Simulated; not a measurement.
# BeNi: optics and the fine band structure, part 2 of 2

What do the bands imply for light and for carriers? Levels are solved on a fine mesh after the ground state. Runs: cell and atoms relaxed (PAW); reference run (PAW and LAPW).

DFT PBEsol. Earlier steps stand in the parts before.

## (4) Reference run, fine mesh, LAPW

Input file input.yaml:

```yaml
crystal:
  lattice:
    - [2.58346749501, 0.0, 0.0]
    - [0.0, 2.58346749501, 0.0]
    - [0.0, 0.0, 2.58346749501]
  atoms:
    - { symbol: Be, position: [0.0, 0.0, 0.0] }
    - { symbol: Ni, position: [0.5, 0.5, 0.5] }
kpoints:
  mp_grid: { grid: [12, 12, 12] }
scf:
  occupations: { method: fermi_dirac, width: 0.08 }
hamiltonian:
  xc: pbesol
  pseudopotentials: { kind: all_electron, lapw: { basis_error: 0.001 } }
output:
  forces: true
  stress: true
  eigenvalues: true
  eigenstates:
    nscf_kmesh: { grid: [20, 20, 20] }
    de_dk: true
    e_range: [-14, 14]
  optics:
    e_range: [0, 20]
    de: 0.2
    sigma: 0.2
    bands: { spectra_wanted_up_to: 20 }
    nscf_kmesh: { grid: [20, 20, 20] }
    drude_damping: 0.1
checkpoint:
  write: ck
  write_wavefunctions: false
```

Launch:

```
dft run input.yaml --threads 1 --pin off --max-ram 3072MiB --backend cpu --events-out ev --progress --plain --runs-dir out
```

The program printed:

```text
LAPW: plane waves up to 8.635 Å⁻¹, error target 1.0e-3 eV per atom; small_component_spin mean_spin; Be in spheres of 0.946 Å, 4 of its electrons in bands, Dirac shells []; Ni in spheres of 1.292 Å, 18 of its electrons in bands, Dirac shells [] (how accurate: hamiltonian.pseudopotentials.lapw.basis_error, Limitations)
Engine: dft
Pseudopotentials: kind: all_electron
Pseudopotential: Be, LAPW, valence charge 4, lapw/all_electron/scalar/gaussian/Be, Koelling and Harmon's equation, gaussian nucleus
Pseudopotential: Ni, LAPW, valence charge 18, lapw/all_electron/scalar/gaussian/Ni, Koelling and Harmon's equation, gaussian nucleus
Functional definition: PBEsol
  exchange = pbesol_x
  correlation = pbesol_c
Crystal: 2 atoms, lattice volume = 17.243 Å³
Basis set: ecut = 284.08838557503134 eV, 179 PW (Γ), exchange–correlation at level 2
Bands: 15, of which v1, the nominal top of the filled ones, is band 11 counted from 1 (10 counted from 0)
Symmetry: 48 space group operations
Space group: Pm-3m (ITA 221), of the structure as read, at distance tolerance 2.6e-5 Å
k-points: 84 of 1728
Non-local potential: Be, projectors of the file, none
Non-local potential: Ni, projectors of the file, none
Initial density: superposition of atomic densities (chi_scale 0.1, normalization cell, long waves kept (reshape's long-wave potential 0.00 eV rms))
Initial wavefunctions: plane waves of lowest kinetic energy (no species holds an atomic orbital)
Functional: x = pbesol(κ = 0.804, μ = 0.12345679012345678), c = pbesol(β = 0.046)
iter 1 solved again at ethr=3.50e-6 eV; its pass at ethr=1.00e-1 eV (dr2=7.71e-4 eV) is discarded
SCF iter   1: F=—  HF=-41748.637494 eV  |F-HF|=—  |Δ(HF+E_count)|=         —  Δρ=3.44e-3  dr2=7.77e-4  ethr=3.50e-6  ⟨swp⟩=4.2  Hψ=11308  notcnv=0
preconditioner: auto → none  [metal: Δε(μ)=0.053 eV  Ē_g=10.675 eV  σ=0.080 eV  W_gap=0.16  n_scr=6 (ndim 8)  ℏωp=31.0 eV  f_vac=0.000  D(μ)=0.96/eV (n_scr^D=6)  sad-step TF]
SCF iter   2: F=—  HF=-41748.657973 eV  |F-HF|=—  |Δ(HF+E_count)|=   2.05e-2  Δρ=1.15e-2  dr2=2.77e-2  ethr=3.50e-6  ⟨swp⟩=3.0  Hψ=3966  notcnv=0  recentre
SCF iter   3: F=—  HF=-41748.625423 eV  |F-HF|=—  |Δ(HF+E_count)|=   3.26e-2  Δρ=2.33e-3  dr2=2.66e-4  ethr=3.50e-6  ⟨swp⟩=3.0  Hψ=3969  notcnv=0
SCF iter   4: F=—  HF=-41748.618312 eV  |F-HF|=—  |Δ(HF+E_count)|=   7.11e-3  Δρ=1.40e-3  dr2=2.80e-4  ethr=1.21e-6  ⟨swp⟩=2.7  Hψ=3501  notcnv=0
iter 5 solved again at ethr=9.58e-10 eV; its pass at ethr=1.21e-6 eV (dr2=2.11e-7 eV) is discarded
SCF iter   5: F=—  HF=-41748.617214 eV  |F-HF|=—  |Δ(HF+E_count)|=         —  Δρ=6.11e-5  dr2=2.09e-7  ethr=9.58e-10  ⟨swp⟩=2.9  Hψ=6263  notcnv=0
the basis was enlarged: its passes take 320.4 KiB over the memory plan, 1 of 1 planned eigensolver slots
SCF iter   6: F=—  HF=-41748.617213 eV  |F-HF|=—  |Δ(HF+E_count)|=   4.84e-7  Δρ=3.43e-5  dr2=7.53e-8  ethr=9.51e-10  ⟨swp⟩=2.9  Hψ=3625  notcnv=0
SCF iter   7: F=—  HF=-41748.617214 eV  |F-HF|=—  |Δ(HF+E_count)|=   3.68e-7  Δρ=2.30e-6  dr2=6.55e-10  ethr=3.42e-10  ⟨swp⟩=2.0  Hψ=3414  notcnv=0
SCF iter   8: F=—  HF=-41748.617214 eV  |F-HF|=—  |Δ(HF+E_count)|=  6.40e-10  Δρ=1.25e-7  dr2=3.32e-12  ethr=2.98e-12  ⟨swp⟩=2.3  Hψ=3461  notcnv=0
SCF iter   9: F=-41748.617214 eV  HF=-41748.617214 eV  |F-HF|=2.91e-11  |Δ(HF+E_count)|=  6.55e-11  Δρ=1.77e-8  dr2=4.53e-14  ethr=1.00e-12  ⟨swp⟩=2.0  Hψ=3414  notcnv=0
SCF 1 converged in 9 iterations: F = -41748.617214 eV  dr2 = 4.53e-14
NSCF: frozen V_eff on 286 k-points
NSCF: frozen V_eff on 286 k-points
SCF converged after 9 iterations
Free energy (F): -41748.617214 eV
Harris-Foulkes:  -41748.617214 eV  (|F-HF|=2.91e-11)
Internal energy: -41748.597101 eV  (E = F + TS)
E sigma→0 (E₀):  -41748.607157 eV
Entropy (-TS):   -0.020113 eV (-10.057 meV/atom)
Fermi energy:    15.544927 eV
--- Per-component energies (eV) ---
  E_band       = -483.340843
  E_kinetic    = 42403.262057
  E_xc         = -1773.223511
  E_electrostatic = -82378.635647  (all electrons and nuclei)
  E_smearing   = -0.020113  (= −TS)
  E_closure    = 0.000000  (closes the sum)
  E_atoms      = -41735.867795  (free atoms, spherical and without spin; not in F)
  Σ components = -41748.617214   (vs F -41748.617214, Δ=0.00e0)
  Basis errors (estimates in eV, not in F): energy 1.7e-4 per atom: plane waves 1.4e-4 (1.0e-4 summed), levels above the bands 8.4e-37, relativity 3.9e-9, radial functions 3.4e-5, core shells 4.8e-11; eigenvalues (radial functions only) 4.2e-6; not estimated: angular momenta, meshes, grids; target (lapw.basis_error) 1.0e-3; muffin-tin radii Be 0.946 Å, Ni 1.292 Å
--- Forces (eV/Å), atoms counted from 1 ---
  atom   1  Be    -0.00000000     0.00000000    -0.00000000
  atom   2  Ni     0.00000000     0.00000000     0.00000000
  max |Σ_I F_I| component: 1.97e-31 eV/Å
--- Stress (GPa, compression-positive) ---
       -0.105212       0.000000       0.000000
        0.000000      -0.105212       0.000000
        0.000000       0.000000      -0.105212
  P = ⅓ Tr σ = -0.1052 GPa (-1.052 kbar)
--- Band table (eV; the first three rows and the last of 84) ---
  k-point 0: bands = ["-87.7477", "-83.0529", "-48.2517", "-48.2517", "-48.2517", "5.0167", "11.8647", "11.8647", "14.2319", "14.2319", "14.2319", "22.5316", "22.5316", "22.5316", "29.8903"]
  k-point 1: bands = ["-87.7472", "-83.0529", "-48.2572", "-48.2512", "-48.2512", "5.1586", "11.8796", "11.8928", "14.1465", "14.1465", "14.2377", "21.6853", "22.7580", "22.7580", "29.9210"]
  k-point 2: bands = ["-87.7459", "-83.0527", "-48.2721", "-48.2500", "-48.2500", "5.5766", "11.9002", "11.9707", "13.9265", "13.9265", "14.2537", "19.9454", "23.3999", "23.3999", "30.0123"]
  k-point 83: bands = ["-87.7264", "-83.0492", "-48.3165", "-48.3165", "-48.3165", "10.8178", "10.8178", "10.8178", "14.8631", "14.8631", "21.2243", "21.2243", "21.2243", "21.7405", "21.7405"]
--- Fermi surface from the table of eigenstates, both spin states counted (twice the sheets' area in a run without spin) ---
  How far the three rows differ hints at the mesh's error and does not bound it.
  reading                E - E_F (eV)   area (Å⁻²)  resistivity times mean free path along x, y, z (Ω·m²), under one mean free path over the surface
  by tetrahedra                0.0589       47.642  6.4169e-16  6.4169e-16  6.4169e-16
  by the states' slopes        0.0232       43.805  6.9790e-16  6.9790e-16  6.9790e-16
  on every second point        0.1213       41.863  7.3027e-16  7.3027e-16  7.3027e-16
```

It took 77 s on 1 thread of Arm Neoverse V2, shared host; peak memory 0.39 GiB.

Dielectric function (mesh 20×20×20, lines of 0.2 eV; the Drude term is formed anew from the plasma energy of the Fermi-surface sheets, so it departs from the program's file; smoothed further over energy, so single values depart from the program's file; independent particles, no excitons); n, R and the loss function are for light polarised along x:

| E (eV) | Re εxx | Im εxx | n | R | loss |
| --- | --- | --- | --- | --- | --- |
| 1.0 | -31.16 | 25.88 | 2.16 | 0.811 | 0.016 |
| 1.8 | -7.47 | 18.27 | 2.48 | 0.614 | 0.047 |
| 2.6 | -5.06 | 12.23 | 2.02 | 0.558 | 0.070 |
| 3.4 | -2.85 | 6.84 | 1.51 | 0.471 | 0.125 |
| 4.2 | 1.98 | 4.69 | 1.88 | 0.237 | 0.181 |
| 5.0 | 1.21 | 10.75 | 2.45 | 0.413 | 0.092 |
| 5.8 | -2.42 | 5.84 | 1.40 | 0.448 | 0.146 |
| 6.6 | -0.56 | 3.79 | 1.28 | 0.308 | 0.258 |
| 7.4 | 0.91 | 3.84 | 1.56 | 0.227 | 0.247 |
| 8.2 | 1.70 | 4.72 | 1.83 | 0.243 | 0.187 |
| 9.0 | 0.18 | 5.84 | 1.74 | 0.327 | 0.171 |
| 9.8 | -1.30 | 4.75 | 1.35 | 0.375 | 0.196 |
| 10.6 | -1.21 | 3.32 | 1.08 | 0.355 | 0.266 |
| 11.4 | -0.83 | 2.87 | 1.04 | 0.315 | 0.321 |
| 12.2 | -0.52 | 2.73 | 1.06 | 0.280 | 0.353 |
| 13.0 | -0.82 | 2.91 | 1.05 | 0.315 | 0.318 |
| 13.8 | -1.21 | 2.35 | 0.85 | 0.365 | 0.337 |
| 14.6 | -1.23 | 1.53 | 0.61 | 0.420 | 0.396 |
| 15.4 | -0.65 | 1.17 | 0.59 | 0.331 | 0.655 |
| 16.2 | -0.37 | 1.07 | 0.62 | 0.267 | 0.838 |
| 17.0 | -0.19 | 1.10 | 0.68 | 0.218 | 0.885 |
| 17.8 | -0.16 | 1.12 | 0.70 | 0.209 | 0.876 |
| 18.6 | -0.04 | 0.93 | 0.67 | 0.182 | 1.070 |
| 19.4 | -0.04 | 0.95 | 0.67 | 0.183 | 1.052 |

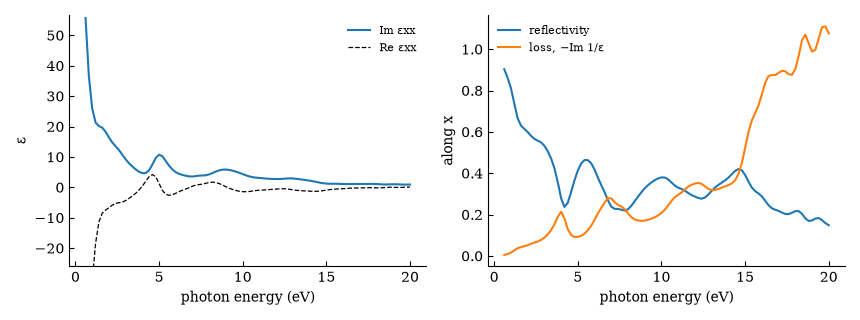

Dielectric function, reflectivity and loss function (mesh 20×20×20, lines of 0.2 eV).

Sheets of the Fermi surface:

| spin | band | filled share of the zone | states (1/eV/cell) | mean speed (10⁶ m/s) | area (1/Å²) |
| --- | --- | --- | --- | --- | --- |
| both | 11 | 0.900 | 0.145 | 1.03 | 7.06 |
| both | 12 | 0.100 | 1.414 | 0.22 | 14.81 |

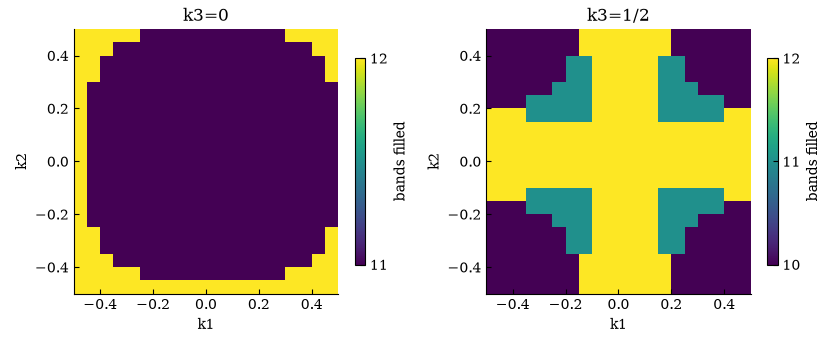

Cuts through the zone, coloured by the number of bands under the Fermi level; borders are the Fermi surface at the mesh's resolution.

## (5) All runs together

| run | mesh | states at the Fermi level (1/eV/atom) | plasma energy x, y, z (eV) | mean speed (10⁶ m/s) |
| --- | --- | --- | --- | --- |
| reference run, PAW | 20×20×20 | 0.78 | 6.44, 6.44, 6.44 | 0.30 |
| reference run, LAPW | 20×20×20 | 0.78 | 6.44, 6.44, 6.44 | 0.30 |

## (6) Outcome

What follows sums up all 2 parts.

```
                       quantity                      value
states at the Fermi level (PAW)       0.78 per eV and atom
    bare Sommerfeld coefficient  1.84 mJ/(K² mol of atoms)
        plasma energy (x, y, z)           6.4, 6.4, 6.4 eV
```

**Reading.** It is a metal with 2 bands crossing the Fermi level, 0.78 states per eV and atom there and a mean speed of 0.30 × 10⁶ m/s. These are bare band values on this mesh, without coupling to phonons. The spectra hold no excitons and no local fields. Cautions: frozen-core PAW files fitted under PBE, their cores solved anew for the functional of the run; no spin polarisation, a magnetic state may lie lower; these sums move with the mesh, by several per cent and more for small sheets; Fermi surface not resolved by the mesh.
